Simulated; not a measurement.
# Phonon-limited resistivity of Te2Pt (P-3m1), part 3 of 4

Question: is the lattice of Te2Pt (P-3m1) stable, and if so, what are its coupling constant and resistivity?

DFT PBE, scalar-relativistic, plane waves, PAW.

So far. Step 4 (Tight relaxation): The largest force is now 8.6e-5 eV/Å and the largest stress component 0.0018 GPa, small enough for phonons. Step 5 (Lattice stability: q 2×2×2, k 4×4×4): Among the solved wavevectors the lowest mode, translations apart, is 30.7 cm⁻¹, so these are real on this k mesh. The relaxed cell has a = 4.092, c = 5.353 Å (conventional setting).

## Step 6: Electron–phonon run: q 2×2×2, k 4×4×4, scattering 8×8×8

A first run on coarse meshes.

Contents of input.yaml:

```yaml
crystal:
  lattice:
    - [4.09171744, 0.0, 0.0]
    - [-2.04585872, 3.5435312481, 0.0]
    - [0.0, 0.0, 5.3534220142]
  atoms:
    - { symbol: Te, position: [0.3333333333, 0.6666666667, 0.2542407917] }
    - { symbol: Te, position: [0.6666666667, 0.3333333333, 0.7457592083] }
    - { symbol: Pt, position: [0.0, 0.0, 0.0] }
kpoints:
  mp_grid: { grid: [4, 4, 4] }
hamiltonian:
  xc: pbe
scf:
  occupations: { method: methfessel_paxton, width: 0.2 }
output:
  eigenvalues: true
phonons:
  method: dfpt
  qmesh: [2, 2, 2]
  temperatures: { t_max: 1000, t_step: 50 }
  qpath:
    path:
      - [[0.0, 0.0, 0.0], [0.5, 0.0, 0.0], [0.33333333, 0.33333333, 0.0], [0.0, 0.0, 0.0], [0.0, 0.0, 0.5], [0.5, 0.0, 0.5], [0.33333333, 0.33333333, 0.5], [0.0, 0.0, 0.5]]
      - [[0.5, 0.0, 0.5], [0.5, 0.0, 0.0]]
      - [[0.33333333, 0.33333333, 0.5], [0.33333333, 0.33333333, 0.0]]
    npoints: 10
  electrical_resistivity:
    mesh: [8, 8, 8]
    temperatures: [20.0, 50.0, 77.0, 100.0, 150.0, 200.0, 300.0, 400.0, 600.0, 800.0]
  superconductivity: { mesh: [8, 8, 8], eliashberg_equations: false }
  electron_occupations: "off"
```

Started as:

```bash
$ dft run input.yaml --threads 4 --pin off --max-ram 10240MiB --backend cpu --events-out ev --progress --plain --runs-dir out
```

Numbers of over 12 decimals in the logs are rounded to 6 here.

What it wrote:

```text
[...]
Crystal: 3 atoms, lattice volume = 77.620 Å³
Basis set: ecut = 420 eV, 1553 PW (Γ), exchange–correlation on 60×60×72 points (8 copies of the dense FFT grid, shifted against one another)
Bands: 30, of which v1, the nominal top of the filled ones, is band 25 counted from 1 (24 counted from 0)
Symmetry: 12 space group operations
k-points: 13 of 64
[...]
SCF iter   1: F=—  HF=-26484.124755 eV  |F-HF|=—  |Δ(HF+E_count)|=         —  Δρ=3.62e-3  dr2=1.22e-2  ethr=1.77e-3  ⟨swp⟩=6.1  Hψ=1623  notcnv=0
[...]
SCF iter   9: F=-26484.121999 eV  HF=-26484.121999 eV  |F-HF|=1.09e-11  |Δ(HF+E_count)|=  3.64e-12  S|Δr|=    0.00e0  Δρ=3.45e-8  dr2=9.58e-13  ethr=1.00e-12  ⟨swp⟩=8.6  Hψ=1969  notcnv=0
SCF 1 converged in 9 iterations: F = -26484.121999 eV  dr2 = 9.58e-13
[...]
SCF iter   7: F=-26484.121999 eV  HF=-26484.121999 eV  |F-HF|=0.00e0  |Δ(HF+E_count)|=  3.64e-12  S|Δr|=    0.00e0  Δρ=3.02e-8  dr2=1.23e-12  ethr=1.00e-12  ⟨swp⟩=2.2  Hψ=1013  notcnv=0
SCF 2 converged in 7 iterations: F = -26484.121999 eV  dr2 = 1.23e-12
[...]
SCF iter   1: F=—  HF=-26484.124755 eV  |F-HF|=—  |Δ(HF+E_count)|=         —  Δρ=3.62e-3  dr2=1.22e-2  ethr=1.77e-3  ⟨swp⟩=6.1  Hψ=1623  notcnv=0
[...]
SCF iter   9: F=-26484.121999 eV  HF=-26484.121999 eV  |F-HF|=7.28e-12  |Δ(HF+E_count)|=  3.64e-12  S|Δr|=    0.00e0  Δρ=3.45e-8  dr2=9.62e-13  ethr=1.00e-12  ⟨swp⟩=3.0  Hψ=883  notcnv=0
SCF 3 converged in 9 iterations: F = -26484.121999 eV  dr2 = 9.62e-13
[...]
SCF converged after 9 iterations
[...]
Free energy (F): -26484.121999 eV
[...]
Internal energy: -26484.122619 eV  (E = F + TS)
E sigma→0 (E₀):  -26484.122154 eV
Entropy (-TS):   0.000619 eV (0.206 meV/atom)
Fermi energy:    12.773706 eV
[...]
--- Band table (eV; the first three rows and the last of 13) ---
  k-point 0: bands = [... 21 lower, 10.1581, 12.2298, 12.2298, 13.7693, 13.7693, 14.0203, 15.5978, 16.6638, ... 1 higher]
  k-point 1: bands = [... 21 lower, 10.2267, 11.8992, 11.8992, 12.6876, 14.2855, 14.2855, 16.0716, 17.5705, ... 1 higher]
  k-point 2: bands = [... 21 lower, 10.5198, 11.2126, 11.6478, 11.6478, 14.7984, 14.7984, 16.8597, 17.8532, ... 1 higher]
  k-point 12: bands = [... 21 lower, 9.4748, 9.9696, 10.1133, 10.6094, 14.4180, 14.6007, 17.5218, 18.4778, ... 1 higher]
[...]
ASR residual: 4.469e-5 → 0.000e0 eV/Å²; symmetrization residual: 3.242e-7 eV/Å²
  ASR residual per site (eV/Å²): 4.47e-5 4.47e-5 2.20e-5
  Γ frequencies (cm⁻¹): 0.00 0.00 0.00 101.73 101.73 141.85 154.11 159.35 159.35
--- Phonons (arbitrary-q DFPT): 4 irreducible q on the 2×2×2 mesh ---
[...]
interpolated dispersion: 93 rows × 9 modes
[...]
--- Electrical resistivity: potentials and phonons of a 2×2×2 supercell ---
  scattering by harmonic phonons alone, with no dipole-dipole term; scattering by other electrons, impurities, surfaces and spin disorder is left out, and so is spin–orbit coupling
  the resistivity is that of a variational response, whose dependence on the energy is improved iteratively
  at the Fermi level of each mesh (of a tensor a third of its trace):
           mesh   spin    states/(eV spin)  plasma energy (eV)         λ      λ_tr    ħω_log (meV)
          8×8×8                     0.5288              3.8736    0.3003    0.3155          10.167
          4×4×4                     0.4029              3.2915    0.2342    0.2322          10.598
  resistivity on the deck's mesh, µΩ·cm:
     T (K)       trace/3  mesh converged            xx            yy            zz    lowest order   relaxation time
     20.00     2.0282e-1              no     1.9979e-1     1.9979e-1     2.0887e-1       2.9093e-1         2.2544e-1
     50.00      2.0887e0              no      2.0836e0      2.0836e0      2.0990e0        2.3968e0          2.1134e0
     77.00      4.6428e0              no      4.6097e0      4.6097e0      4.7091e0        4.9713e0          4.6200e0
    100.00      6.8609e0              no      6.7914e0      6.7914e0      6.9999e0        7.1858e0          6.7949e0
    150.00      1.1467e1              no      1.1311e1      1.1311e1      1.1778e1        1.1861e1          1.1317e1
    200.00      1.5853e1              no      1.5604e1      1.5604e1      1.6351e1        1.6399e1          1.5629e1
    300.00      2.4304e1              no      2.3831e1      2.3831e1      2.5250e1        2.5313e1          2.3943e1
    400.00      3.2537e1              no      3.1783e1      3.1783e1      3.4044e1        3.4164e1          3.2048e1
    600.00      4.8537e1              no      4.7074e1      4.7074e1      5.1464e1        5.1756e1          4.7823e1
    800.00      6.3817e1              no      6.1502e1      6.1502e1      6.8449e1        6.9040e1          6.2926e1
  mean free path at 20 K (of a tensor a third of its trace): 1494 nm by what each carries, 1148 by the Fermi surface alone
  Hall coefficient in a weak field at 20 K (a third of the trace): -7.951e-10 m³/C (how far it moves between the two finest meshes is not known); by each state's relaxation time: -1.037e-9 m³/C; by a constant relaxation time: -7.643e-10 m³/C
[...]
the resistivity times a path that all electrons share, by the Fermi surface of the deck's mesh alone (a third of the trace): 2.328e-15 Ω·m²
  not converged in the mesh (λ; λ_tr; the resistivity at 20 K by 44.24 %; the resistivity at 50 K by 28.62 %; the resistivity at 77 K by 26.64 %; the resistivity at 100 K by 26.03 %; the resistivity at 150 K by 25.67 %; the resistivity at 200 K by 25.70 %; the resistivity at 300 K by 25.98 %; the resistivity at 400 K by 26.29 %; the resistivity at 600 K by 26.71 %; the resistivity at 800 K by 27.03 %): between neighb [...]
  vibrations of 8 cells: unjudged by the run; compare a larger repeat
  the changes of the potential over all sites missed a rigid shift's by 0.00 % (the site terms' by 0.01 %)
  between the force constants' wavevectors the phonons are obtained by Fourier interpolation alone: phonons.electron_occupations is off
--- Superconductivity: potentials and phonons of a 2×2×2 supercell ---
  pairing by harmonic phonons, in the closed forms alone; spin fluctuations are left out, and so is spin–orbit coupling
           mesh         λ    ħω_log (meV)  μ* declared at (meV)
          8×8×8    0.3003          10.167               12.803
          4×4×4    0.2342          10.598               12.729
  λ by the species' shares of the modes' patterns: Te 0.2006, Pt 0.0997
  transition temperature on the deck's mesh (K), isotropic and anisotropic, restricted to the Fermi surface (FSR) and over the full bandwidth (FBW), and the last with the density of states resolved in a narrower window:
        μ*   McMillan   Allen–Dynes      iso. FSR      iso. FBW    aniso. FSR    aniso. FBW  narrow window
      0.08      0.136         0.137             -             -             -             -              -
      0.10      0.057         0.058             -             -             -             -              -
      0.12      0.019         0.019             -             -             -             -              -
      0.13      0.009         0.009             -             -             -             -              -
      0.14      0.004         0.004             -             -             -             -              -
      0.16      0.000         0.000             -             -             -             -              -
      0.20      0.000         0.000             -             -             -             -              -
  not judged without the Eliashberg equations: between neighbouring meshes, the two finest first, λ moves by 21.99 %
  vibrations of 8 cells: unjudged by the run; compare a larger repeat
[...]
```

Run time: 39 s. Hardware: 4 threads of Intel Xeon 6975P-C (Granite Rapids), shared host; peak memory 0.89 GiB.

Numbers from this step:

```
zero point energy                    : 0.06376 eV/cell
resistivity at 300 K                 : 24.3 μΩ cm, mean of the axes
coupling constant λ                  : 0.3003
density of states at the Fermi level : 0.5288 states/eV a spin and cell
log mean phonon energy ħω_log        : 10.17 meV
transport coupling constant λ_tr     : 0.3174, 0.3174, 0.3116 (xx, yy, zz)
Drude plasma energy                  : 3.914, 3.914, 3.792 eV (xx, yy, zz)
resistivity times mean free path     : 23, 23, 23.82 × 10⁻¹⁶ Ω m² (xx, yy, zz)
second-moment phonon energy ħω₂      : 12.80 meV
```

The Eliashberg function α²F has structure finer than the step of the table below, so its rows give means over 1 meV, whole bins alone (the curve runs from 0.08 to 20.5 meV). Peaks (meV: height): α²F 8.1: 0.106, 12.3: 0.173, 13.8: 0.357, 17.0: 0.474, 18.4: 0.386, 18.9: 0.264, 19.9: 0.416; α²F tr 8.1: 0.108, 12.3: 0.194, 13.8: 0.366, 17.0: 0.534, 18.4: 0.428, 18.9: 0.292, 19.9: 0.469.

The Eliashberg function α²F by phonon energy; means over each step:

```
phonon energy (meV)      α²F   α²F tr
                  1   9.4e-4   9.2e-4
                  2  0.00710  0.00686
                  3   0.0126   0.0124
                  4   0.0206   0.0204
                  5   0.0350   0.0385
                  6   0.0441   0.0500
                  7   0.0611   0.0664
                  8   0.0957   0.0978
                  9   0.0744   0.0755
                 10   0.0476   0.0435
                 11   0.0530   0.0501
                 12    0.103    0.111
                 13    0.189    0.192
                 14    0.238    0.245
                 15    0.109    0.110
                 16   0.0255   0.0299
                 17    0.167    0.184
                 18   0.0847   0.0914
                 19    0.201    0.217
                 20    0.192    0.225
```

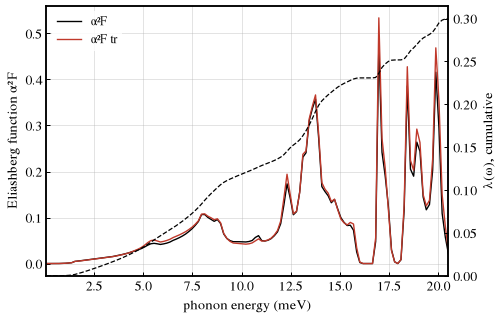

Eliashberg function α²F against phonon energy. The dashed line is the running λ.

Resistivity, by row:

```
T (K)  ρ_xx (μΩ cm)    ρ_yy    ρ_zz  ρ by Ziman's lowest order, mean  ρ by relaxation times, mean  within 2 % of the coarser mesh
   20        0.1998  0.1998  0.2089                           0.2909                       0.2254                              no
   50         2.084   2.084   2.099                            2.397                        2.113                              no
   77          4.61    4.61   4.709                            4.971                         4.62                              no
  100         6.791   6.791       7                            7.186                        6.795                              no
  150         11.31   11.31   11.78                            11.86                        11.32                              no
  200          15.6    15.6   16.35                             16.4                        15.63                              no
  300         23.83   23.83   25.25                            25.31                        23.94                              no
  400         31.78   31.78   34.04                            34.16                        32.05                              no
  600         47.07   47.07   51.46                            51.76                        47.82                              no
  800          61.5    61.5   68.45                            69.04                        62.93                              no
```

By its own test the run is not converged in the mesh. λ = 0.300 and 24.3 μΩ cm at 300 K. The run's own test puts 26 % between its two finest meshes on the component of the resistivity at 300 K that moves most, so it is not converged. By the run's own test λ moves by 22 % between its two finest scattering meshes.

## Step 7: Electron–phonon run: q 3×3×2, k 6×6×4, scattering 12×12×8

The next rung changes the q mesh, which sets the reach of the force constants and couplings; the k mesh of the density and its response; the scattering mesh, which samples the Fermi surface; the phonon self-energy between the q points, now taken in.

input.yaml, the sections that differ from step 6:

```yaml
kpoints:
  mp_grid: { grid: [6, 6, 4] }
phonons:
  method: dfpt
  qmesh: [3, 3, 2]
  temperatures: { t_max: 1000, t_step: 50 }
  qpath:
    path:
      - [[0.0, 0.0, 0.0], [0.5, 0.0, 0.0], [0.33333333, 0.33333333, 0.0], [0.0, 0.0, 0.0], [0.0, 0.0, 0.5], [0.5, 0.0, 0.5], [0.33333333, 0.33333333, 0.5], [0.0, 0.0, 0.5]]
      - [[0.5, 0.0, 0.5], [0.5, 0.0, 0.0]]
      - [[0.33333333, 0.33333333, 0.5], [0.33333333, 0.33333333, 0.0]]
    npoints: 10
  electrical_resistivity:
    mesh: [12, 12, 8]
    temperatures: [20.0, 50.0, 77.0, 100.0, 150.0, 200.0, 300.0, 400.0, 600.0, 800.0]
  superconductivity: { mesh: [12, 12, 8] }
# crystal, hamiltonian, scf, output: as in step 6
```

What it wrote:

```text
[...]
Crystal: 3 atoms, lattice volume = 77.620 Å³
Basis set: ecut = 420 eV, 1553 PW (Γ), exchange–correlation on 60×60×72 points (8 copies of the dense FFT grid, shifted against one another)
Bands: 30, of which v1, the nominal top of the filled ones, is band 25 counted from 1 (24 counted from 0)
Symmetry: 12 space group operations
k-points: 24 of 144
[...]
gaps at the Fermi level over the full bandwidth under μ* = 0.1, 0.055 K: 0.018 to 0.049 meV
  not converged in the mesh (λ): between neighbouring meshes, the two finest first, λ moves by 25.58 % and the anisotropic transition temperature over the full bandwidth at μ* = 0.13 by nothing (neither mesh has one); converged means that the two finest part by at most 2.00 % and 5.00 %
  vibrations of 18 cells: unjudged by the run; compare a larger repeat
[...]
[key lines of the parts left out:]
SCF converged after 9 iterations
Free energy (F): -26484.099516 eV
Fermi energy:    12.741202 eV
```

Elapsed: 5 min, on 4 threads; peak memory 4.3 GiB.

Numbers from this step:

```yaml
zero_point_energy: 0.06483 eV/cell
highest_frequency_solved_or_plainly_interpolated: 165.2 cm⁻¹
debye_temperature_second_moment: 228 K
resistivity_at_300_k: 22.93 μΩ cm, mean of the axes
coupling_constant_lambda: 0.3473
density_of_states_at_the_fermi_level: 0.6316 states/eV a spin and cell
log_mean_phonon_energy_omega_log: 11.01 meV
transport_coupling_constant_lambda_tr: 0.3689, 0.3689, 0.3591 (xx, yy, zz)
drude_plasma_energy: 4.307, 4.307, 4.098 eV (xx, yy, zz)
resistivity_times_mean_free_path: 18.86, 18.86, 20.34 × 10⁻¹⁶ Ω m² (xx, yy, zz)
second_moment_phonon_energy_omega: 12.96 meV
```

The Eliashberg function α²F has structure finer than the step of the table below, so its rows give means over 1 meV, whole bins alone (the curve runs from 0.08 to 20.4 meV). Peaks (meV: height): α²F 13.4: 0.449, 15.0: 0.241, 17.5: 0.365, 18.7: 0.373, 19.8: 0.282; α²F tr 11.9: 0.273, 13.4: 0.429, 15.0: 0.230, 17.5: 0.410, 18.7: 0.425, 19.8: 0.337.

Eliashberg function α²F against phonon energy; means over each step:

```
phonon energy (meV)      α²F   α²F tr
                  1   2.5e-4   2.5e-4
                  2  0.00274  0.00277
                  3  0.00789  0.00840
                  4   0.0229   0.0268
                  5   0.0353   0.0418
                  6   0.0420   0.0464
                  7   0.0557   0.0593
                  8   0.0889   0.0912
                  9   0.0956   0.0982
                 10   0.0758   0.0705
                 11   0.0971   0.0914
                 12    0.183    0.204
                 13    0.288    0.265
                 14    0.260    0.267
                 15    0.154    0.154
                 16  0.00350  0.00329
                 17   0.0953    0.105
                 18    0.191    0.214
                 19    0.250    0.279
```

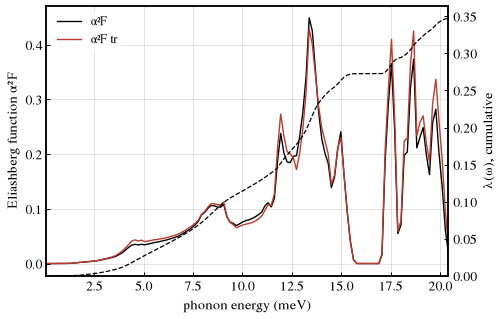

Eliashberg function α²F against phonon energy. The dashed line is the running λ.

Some states were left unconverged by the eigensolver. By its own test the run is not converged in the mesh. λ = 0.347 and 22.9 μΩ cm at 300 K, against 0.300 and 24.3 in the run with q 2×2×2, k 4×4×4, scattering 8×8×8 (+15.7 % and -5.6 %). The run's own test puts 45 % between its two finest meshes on the component of the resistivity at 300 K that moves most, more than that change. By the run's own test λ moves by 26 % between its two finest scattering meshes.

[end of part 3 of 4]

[Logs are printed without paths, hosts, clocks, repeated set-up lines and the standing remarks that a program may print on its own settings, such as how far it seeks lower states.]

[Hosts, paths, dates, database ids (printed as entryN), source tags and the programs' standing remarks are cut or masked in the printed files.]
